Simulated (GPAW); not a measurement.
# The O K edge of SrNbO₃: what the core hole does

SrNbO₃ (space group Pm3̄m, No. 221), a = 4.070 Å. The nearest neighbours of the O atom in question are two Nb at 2.03 Å. The O K edge was computed with LDA in GPAW, from dipole transitions into the empty bands. Each line is drawn as a Gaussian of 0.9 eV full width that widens to 3.5 eV at 25 eV.

Both curves are for the same site and scaled to the same mean over the first 20 eV, so a change of the whole doesn't show. Each counts energy from its own Fermi level.

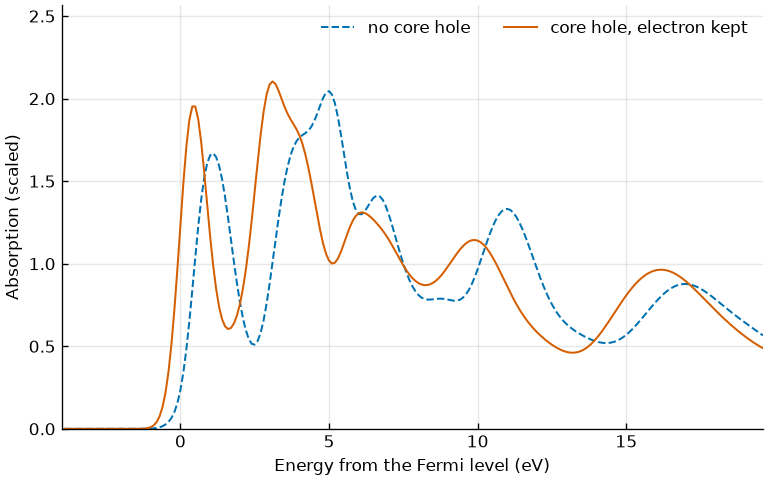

Point by point the curves differ by up to 60 % of the greatest height. A strong maximum moves from 1.1 to 0.4 eV. With holes 5.8 Å apart the shape may not be converged with the size of the cell. The cell comes from a calculation, not from diffraction.

What the underlying runs cost (GPAW, LDA, SrNbO3, cutoff 500 eV), all on 2 MPI ranks of Arm Neoverse V2, shared host:

| run | atoms | k-mesh | spectrum's k-mesh | empty bands | core hole | wall time |
| --- | --- | --- | --- | --- | --- | --- |
| SCF | 5 | 6×6×6 | – | – | – | 18 s |
| core-level spectrum | 5 | 8×8×8 | 6×6×6 | 48 | – | 59 s |
| core-level spectrum | 10 | 5×5×5 | 6×6×6 | 93 | XCH | 2.9 min |
